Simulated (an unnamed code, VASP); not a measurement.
# NaH in two plane-wave programs

Aim: how closely do two programs agree when they are given the same cell, functional and k mesh? The cell comes out of the VASP series on this material, whose earlier steps may have relaxed, scaled or displaced it; both programs get it as it stands.

Program: the unnamed code. Level of theory: plane waves, with VASP 6.6.1 beside it; relaxation of cell and atoms at r2SCAN with rVV10 and relaxation of cell and atoms at RPBE. Results are calculated unless marked as measured.

### Step 1. The structure

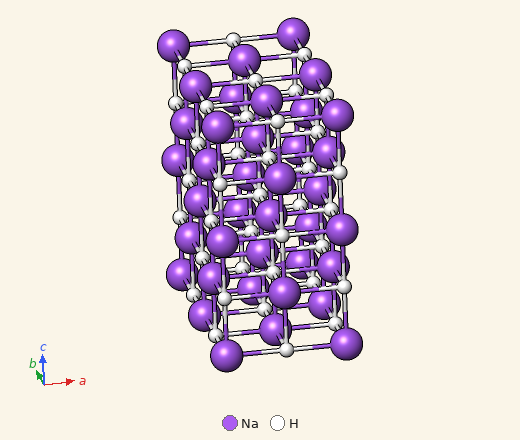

Start, viewed slightly off an axis; sodium purple, hydrogen white. 1×2×2 cells are drawn. This picture shows the conventional cell, with its axes. Some periodic images of atoms are drawn too.

Structure file:

```
Na H
1.0
     0.00000    2.38287    2.38287
     2.38287    0.00000    2.38287
     2.38287    2.38287    0.00000
Na H
1 1
Direct
  0.00000 0.00000 0.00000
  0.50000 0.50000 0.50000
```

### Step 2. VASP: relaxation of cell and atoms, r2SCAN with rVV10

The relaxed volume is the usual yardstick between codes: its relative difference is about their pressure difference at one cell divided by the bulk modulus.

Lines of VASP's logs that name or quote its potential files are left out.

INCAR

```
SYSTEM = NaH
PREC = Accurate
ENCUT = 450
EDIFF = 1E-06
NELM = 100
ISMEAR = 0
SIGMA = 0.03
LREAL = .FALSE.
ALGO = Normal
METAGGA = R2SCAN
LUSE_VDW = .TRUE.
IVDW_NL = 2
BPARAM = 11.95
CPARAM = 0.0093
LASPH = .TRUE.
NBANDS = 10
LORBIT = 11
LWAVE = .FALSE.
LCHARG = .FALSE.
KPAR = 4
IBRION = 2
NSW = 50
ISIF = 3
EDIFFG = -0.006
```

POSCAR

```
NaH
1.0
    0.0000000000      2.3828734615      2.3828734615
    2.3828734615      0.0000000000      2.3828734615
    2.3828734615      2.3828734615      0.0000000000
Na H
1 1
Direct
    0.0000000000      0.0000000000      0.0000000000
    0.5000000000      0.5000000000      0.5000000000
```

KPOINTS

```
Automatic mesh
0
Gamma
8 8 8
0 0 0
```

The projector-augmented-wave data sets are Na_pv and H (PBE family, release 64).

The run is started by

```bash
> mpirun -np 4 vasp_std
```

Numbers of over 12 decimals in the logs are rounded to 6 here.

Log:

```text
[banner, memory and clock lines left out]
running    4 mpi-ranks, on    1 nodes
 distrk:  each k-point on    1 cores,    4 groups
 distr:  one band on    1 cores,    1 groups

 POSCAR found type information on POSCAR NaH
 POSCAR found :  2 types and       2 ions
|                                                                             |
|               ----> ADVICE to this user running VASP <----                  |
|                                                                             |
|     You have switched on vdW-DFT.                                           |
|     This routine was written and supplied by Jiri Klimes. We recommend      |
|     that you carefully read and cite the following publications:            |
|       J. Klimes, D.R. Bowler, A. Michelides                                 |
|          J. Phys.: Cond Matt. 22 022201 (2010)                              |
|       J. Klimes, D.R. Bowler, A. Michelides                                 |
|          Phys. Rev. B. 83, 195131 (2011)                                    |
|     and references therein.                                                 |
|                                                                             |

|                                                                             |
|               ----> ADVICE to this user running VASP <----                  |
|                                                                             |
|     You enforced a specific xc type in the INCAR file but a different       |
|     [... a line on the potential file left out ...]
|     I HOPE YOU KNOW WHAT YOU ARE DOING!                                     |
|                                                                             |

 LDA part: xc-table for (None), standard interpolation
 POSCAR, INCAR and KPOINTS ok, starting setup
 FFT: planning ... GRIDC
 FFT: planning ... GRID_SOFT
 FFT: planning ... GRID
 WAVECAR not read
 entering main loop
       N       E                     dE             d eps       ncg     rms          rms(c)
Total rVV10 correction in eV:      0.2730498     8.6478185
Total rVV10 correction in eV:      0.2730498     8.6478185
Total rVV10 correction in eV:      0.2730498     8.6478185
Total rVV10 correction in eV:      0.2730498     8.6478185
DAV:   1     0.275830036630E+02    0.27583E+02   -0.45059E+03   584   0.739E+02
DAV:   2    -0.707685568727E+01   -0.34660E+02   -0.34203E+02   606   0.177E+02
DAV:   3    -0.810645855481E+01   -0.10296E+01   -0.10284E+01   732   0.318E+01
DAV:   4    -0.811328638663E+01   -0.68278E-02   -0.68274E-02   686   0.242E+00
DAV:   5    -0.811335131225E+01   -0.64926E-04   -0.64925E-04   670   0.235E-01    0.306E+00
Total rVV10 correction in eV:      0.2812702     8.6478193
Total rVV10 correction in eV:      0.2812702     8.6478193
Total rVV10 correction in eV:      0.2812702     8.6478193
Total rVV10 correction in eV:      0.2812702     8.6478193
DAV:   6    -0.742598776936E+01    0.68736E+00   -0.31535E-01   606   0.652E+00    0.169E+00
Total rVV10 correction in eV:      0.2945529     8.6478193
Total rVV10 correction in eV:      0.2945529     8.6478193
Total rVV10 correction in eV:      0.2945529     8.6478193
Total rVV10 correction in eV:      0.2945529     8.6478193
DAV:   7    -0.730523253964E+01    0.12076E+00   -0.43580E-01   622   0.344E+00    0.432E-01
Total rVV10 correction in eV:      0.2928698     8.6478193
Total rVV10 correction in eV:      0.2928698     8.6478193
Total rVV10 correction in eV:      0.2928698     8.6478193
Total rVV10 correction in eV:      0.2928698     8.6478193
DAV:   8    -0.730753872342E+01   -0.23062E-02   -0.14350E-02   600   0.729E-01    0.220E-01
Total rVV10 correction in eV:      0.2933749     8.6478193
Total rVV10 correction in eV:      0.2933749     8.6478193
Total rVV10 correction in eV:      0.2933749     8.6478193
Total rVV10 correction in eV:      0.2933749     8.6478193
DAV:   9    -0.730958423993E+01   -0.20455E-02   -0.19186E-03   606   0.488E-01    0.822E-02
Total rVV10 correction in eV:      0.2936086     8.6478193
Total rVV10 correction in eV:      0.2936086     8.6478193
Total rVV10 correction in eV:      0.2936086     8.6478193
Total rVV10 correction in eV:      0.2936086     8.6478193
DAV:  10    -0.730934336084E+01    0.24088E-03   -0.22993E-04   640   0.850E-02    0.675E-03
Total rVV10 correction in eV:      0.2936071     8.6478193
Total rVV10 correction in eV:      0.2936071     8.6478193
Total rVV10 correction in eV:      0.2936071     8.6478193
Total rVV10 correction in eV:      0.2936071     8.6478193
DAV:  11    -0.730939419156E+01   -0.50831E-04   -0.70782E-06   652   0.294E-02    0.164E-03
Total rVV10 correction in eV:      0.2936171     8.6478193
Total rVV10 correction in eV:      0.2936171     8.6478193
Total rVV10 correction in eV:      0.2936171     8.6478193
Total rVV10 correction in eV:      0.2936171     8.6478193
DAV:  12    -0.730941044146E+01   -0.16250E-04   -0.19264E-07   460   0.488E-03    0.723E-04
Total rVV10 correction in eV:      0.2936242     8.6478193
Total rVV10 correction in eV:      0.2936242     8.6478193
Total rVV10 correction in eV:      0.2936242     8.6478193
Total rVV10 correction in eV:      0.2936242     8.6478193
DAV:  13    -0.730941118251E+01   -0.74105E-06   -0.81456E-08   322   0.422E-03
Total rVV10 correction in eV:      0.2936224     8.6478193
[...]
1 F= -.73094112E+01 E0= -.73094112E+01  d E =-.730941E+01
 curvature:   0.00 expect dE= 0.000E+00 dE for cont linesearch  0.000E+00
 trial: gam= 0.00000 g(F)=  0.000E+00 g(S)=  0.611E-04 ort = 0.000E+00 (trialstep = 0.100E+01)
 search vector abs. value=  0.611E-04
 bond charge predicted
       N       E                     dE             d eps       ncg     rms          rms(c)
Total rVV10 correction in eV:      0.2936358     8.6478193
Total rVV10 correction in eV:      0.2936358     8.6478193
Total rVV10 correction in eV:      0.2936358     8.6478193
Total rVV10 correction in eV:      0.2936358     8.6478193
DAV:   1    -0.730963660207E+01   -0.22616E-03   -0.53248E-03   634   0.133E+00    0.895E-02
Total rVV10 correction in eV:      0.2935900     8.6478193
Total rVV10 correction in eV:      0.2935900     8.6478193
Total rVV10 correction in eV:      0.2935900     8.6478193
Total rVV10 correction in eV:      0.2935900     8.6478193
DAV:   2    -0.730949873163E+01    0.13787E-03   -0.11870E-04   744   0.204E-01    0.463E-02
Total rVV10 correction in eV:      0.2935325     8.6478193
Total rVV10 correction in eV:      0.2935325     8.6478193
Total rVV10 correction in eV:      0.2935325     8.6478193
Total rVV10 correction in eV:      0.2935325     8.6478193
DAV:   3    -0.730947761081E+01    0.21121E-04   -0.58551E-05   640   0.142E-01    0.421E-03
Total rVV10 correction in eV:      0.2935217     8.6478193
Total rVV10 correction in eV:      0.2935217     8.6478193
Total rVV10 correction in eV:      0.2935217     8.6478193
Total rVV10 correction in eV:      0.2935217     8.6478193
DAV:   4    -0.730948710969E+01   -0.94989E-05   -0.13688E-06   506   0.199E-02    0.299E-04
Total rVV10 correction in eV:      0.2935209     8.6478193
Total rVV10 correction in eV:      0.2935209     8.6478193
Total rVV10 correction in eV:      0.2935209     8.6478193
Total rVV10 correction in eV:      0.2935209     8.6478193
DAV:   5    -0.730948898894E+01   -0.18792E-05   -0.11586E-07   310   0.537E-03    0.195E-04
Total rVV10 correction in eV:      0.2935197     8.6478193
Total rVV10 correction in eV:      0.2935197     8.6478193
Total rVV10 correction in eV:      0.2935197     8.6478193
Total rVV10 correction in eV:      0.2935197     8.6478193
DAV:   6    -0.730949121829E+01   -0.22293E-05   -0.20410E-08   300   0.197E-03    0.408E-05
Total rVV10 correction in eV:      0.2935196     8.6478193
Total rVV10 correction in eV:      0.2935196     8.6478193
Total rVV10 correction in eV:      0.2935196     8.6478193
Total rVV10 correction in eV:      0.2935196     8.6478193
DAV:   7    -0.730949128644E+01   -0.68157E-07   -0.27066E-09   296   0.682E-04
Total rVV10 correction in eV:      0.2935190     8.6478193
Total rVV10 correction in eV:      0.2935190     8.6478193
Total rVV10 correction in eV:      0.2935190     8.6478193
Total rVV10 correction in eV:      0.2935190     8.6478193
Total rVV10 correction in eV:      0.2935194     8.6478193
Total rVV10 correction in eV:      0.2935194     8.6478193
Total rVV10 correction in eV:      0.2935194     8.6478193
Total rVV10 correction in eV:      0.2935194     8.6478193
   2 F= -.73094913E+01 E0= -.73094913E+01  d E =-.801039E-04
 trial-energy change:   -0.000080  1 .order   -0.000049   -0.000061   -0.000038
 step:   2.6003(harm=  2.6003)  dis= 0.00000  next Energy=    -7.309491 (dE=-0.795E-04)
 bond charge predicted
       N       E                     dE             d eps       ncg     rms          rms(c)
Total rVV10 correction in eV:      0.2935391     8.6478193
Total rVV10 correction in eV:      0.2935391     8.6478193
Total rVV10 correction in eV:      0.2935391     8.6478193
Total rVV10 correction in eV:      0.2935391     8.6478193
DAV:   1    -0.730997500301E+01   -0.48378E-03   -0.13650E-02   632   0.214E+00    0.143E-01
Total rVV10 correction in eV:      0.2934659     8.6478193
Total rVV10 correction in eV:      0.2934659     8.6478193
Total rVV10 correction in eV:      0.2934659     8.6478193
Total rVV10 correction in eV:      0.2934659     8.6478193
DAV:   2    -0.730962678242E+01    0.34822E-03   -0.30457E-04   744   0.327E-01    0.742E-02
Total rVV10 correction in eV:      0.2933737     8.6478193
Total rVV10 correction in eV:      0.2933737     8.6478193
Total rVV10 correction in eV:      0.2933737     8.6478193
Total rVV10 correction in eV:      0.2933737     8.6478193
DAV:   3    -0.730955195781E+01    0.74825E-04   -0.15040E-04   634   0.228E-01    0.674E-03
Total rVV10 correction in eV:      0.2933564     8.6478193
Total rVV10 correction in eV:      0.2933564     8.6478193
Total rVV10 correction in eV:      0.2933564     8.6478193
Total rVV10 correction in eV:      0.2933564     8.6478193
DAV:   4    -0.730956513605E+01   -0.13178E-04   -0.37126E-06   690   0.319E-02    0.500E-04
Total rVV10 correction in eV:      0.2933553     8.6478193
Total rVV10 correction in eV:      0.2933553     8.6478193
Total rVV10 correction in eV:      0.2933553     8.6478193
Total rVV10 correction in eV:      0.2933553     8.6478193
DAV:   5    -0.730956852815E+01   -0.33921E-05   -0.20060E-07   296   0.802E-03    0.330E-04
Total rVV10 correction in eV:      0.2933530     8.6478193
Total rVV10 correction in eV:      0.2933530     8.6478193
Total rVV10 correction in eV:      0.2933530     8.6478193
Total rVV10 correction in eV:      0.2933530     8.6478193
DAV:   6    -0.730957201976E+01   -0.34916E-05   -0.30559E-08   292   0.268E-03    0.599E-05
Total rVV10 correction in eV:      0.2933524     8.6478193
Total rVV10 correction in eV:      0.2933524     8.6478193
Total rVV10 correction in eV:      0.2933524     8.6478193
Total rVV10 correction in eV:      0.2933524     8.6478193
DAV:   7    -0.730957228706E+01   -0.26730E-06   -0.59525E-09   296   0.125E-03
Total rVV10 correction in eV:      0.2933523     8.6478193
Total rVV10 correction in eV:      0.2933523     8.6478193
Total rVV10 correction in eV:      0.2933523     8.6478193
Total rVV10 correction in eV:      0.2933523     8.6478193
Total rVV10 correction in eV:      0.2933522     8.6478193
Total rVV10 correction in eV:      0.2933522     8.6478193
Total rVV10 correction in eV:      0.2933522     8.6478193
Total rVV10 correction in eV:      0.2933522     8.6478193
   3 F= -.73095723E+01 E0= -.73095723E+01  d E =-.161105E-03
 curvature:  -1.30 expect dE=-0.387E-09 dE for cont linesearch -0.387E-09
 trial: gam=-0.00220 g(F)=  0.730E-62 g(S)=  0.298E-09 ort = 0.135E-06 (trialstep = 0.132E+01)
 search vector abs. value=  0.100E-09
 reached required accuracy - stopping structural energy minimisation
```

Parts of OUTCAR (step 2):

```text
ion  position               nearest neighbor table
   1  0.000  0.000  0.000-
   2  0.500  0.500  0.500-

  LATTYP: Found a face centered cubic cell.
 ALAT       =     4.7657469230

 Subroutine GETGRP returns: Found 48 space group operations
 (whereof 48 operations were pure point group operations)

The static configuration has the point symmetry O_h .

 Found     29 irreducible k-points:

   k-points           NKPTS =     29   k-points in BZ     NKDIM =     29   number of bands    NBANDS=     10

   dimension x,y,z NGX =    24 NGY =   24 NGZ =   24
   dimension x,y,z NGXF=    48 NGYF=   48 NGZF=   48

   ENCUT  =  450.0 eV  33.07 Ry    5.75 a.u.   5.83  5.83  5.83*2*pi/ulx,y,z

   NELECT =       8.0000    total number of electrons

 k-points in reciprocal lattice and weights: Automatic mesh
   0.00000000  0.00000000  0.00000000       0.002
   0.12500000  0.00000000  0.00000000       0.016
   0.25000000  0.00000000  0.00000000       0.016
   0.37500000  0.00000000  0.00000000       0.016
   0.50000000  0.00000000  0.00000000       0.008
   0.12500000  0.12500000  0.00000000       0.012
   0.25000000  0.12500000  0.00000000       0.047
   0.37500000  0.12500000  0.00000000       0.047
   0.50000000  0.12500000  0.00000000       0.047
[...]
-0.37500000  0.50000000  0.12500000       0.023
  -0.25000000  0.50000000  0.25000000       0.012

 average (electrostatic) potential at core
       1 -53.5863       2 -35.8724

 E-fermi :  -1.1369

 k-point     1 :       0.0000    0.0000    0.0000
  band No.  band energies     occupation
      1     -24.0815      2.00000
      2     -24.0810      2.00000
      3     -24.0810      2.00000
      4      -5.0172      2.00000
      5      10.5514      0.00000
      6      15.3500      0.00000
      7      15.3501      0.00000
      8      15.3501      0.00000
      9      16.4312      0.00000
    ...

 k-point     2 :       0.1250    0.0000    0.0000
  band No.  band energies     occupation
      1     -24.0969      2.00000
      2     -24.0833      2.00000
      3     -24.0830      2.00000
      4      -4.7359      2.00000
      5       9.4548      0.00000
      6      12.7669      0.00000
      7      14.5436      0.00000
      8      14.5438      0.00000
      9      17.2956      0.00000
    ...

 k-point     3 :       0.2500    0.0000    0.0000
  band No.  band energies     occupation
      1     -24.1343      2.00000
      2     -24.0876      2.00000
      3     -24.0872      2.00000
      4      -3.9392      2.00000
      5       6.7848      0.00000
      6      11.3938      0.00000
      7      13.6498      0.00000
      8      13.6502      0.00000
      9      17.4840      0.00000
    ...

  Total       -0.0000642     -0.0000642     -0.0000642      0.0000000      0.0000000      0.0000000
  in kB       -0.0038203     -0.0038203     -0.0038203      0.0000000      0.0000000      0.0000000
  external PRESSURE =      -0.0038203 kB  Pullay stress =       0.0000000 kB

  energy-cutoff  :      450.00
  volume of cell :       26.91
      direct lattice vectors                 reciprocal lattice vectors
     0.000000000  2.378528931  2.378528931    -0.210213966  0.210213966  0.210213966
     2.378528931  0.000000000  2.378528931     0.210213966 -0.210213966  0.210213966
     2.378528931  2.378528931 -0.000000000     0.210213966  0.210213966 -0.210213966

 POSITION                                       TOTAL-FORCE (eV/Angst)
 -----------------------------------------------------------------------------------
      0.00000      0.00000      0.00000        -0.000000      0.000000      0.000000
      2.37853      2.37853      2.37853         0.000000     -0.000000     -0.000000
 -----------------------------------------------------------------------------------
    total drift:                                0.000000     -0.000000     -0.000000

  FREE ENERGIE OF THE ION-ELECTRON SYSTEM (eV)
  ---------------------------------------------------
  free  energy   TOTEN  =        -7.3095722871 eV

  energy  without entropy=       -7.3095722871  energy(sigma->0) =       -7.30957229

 reached required accuracy - stopping structural energy minimisation

 total charge
# of ion       s       p       d       tot
------------------------------------------
    1        0.056   5.991   0.000   6.047
    2        0.527   0.001   0.000   0.527
--------------------------------------------------
tot          0.583   5.991   0.000   6.574

[... 3 further parts left out ...]
```

CONTCAR:

```
NaH
   1.00000000000000
     0.0000000000000000    2.3785289307257957    2.3785289307257957
     2.3785289307257957    0.0000000000000000    2.3785289307257957
     2.3785289307257957    2.3785289307257957   -0.0000000000000000
  Na              H
     1     1
Direct
     0.0000000000000000    0.0000000000000000    0.0000000000000000
     0.5000000000000000    0.5000000000000000    0.5000000000000000
```

[end of part 1 of 2]

[Lines on the potential files, build, host, timing and source positions are cut from VASP's logs without a mark.]

[Logs are printed without paths, hosts, clocks, repeated set-up lines and the standing remarks that a program may print on its own settings, such as how far it seeks lower states.]

[Hosts, paths, dates, database ids (printed as entryN), source tags and the programs' standing remarks are cut or masked in the printed files.]
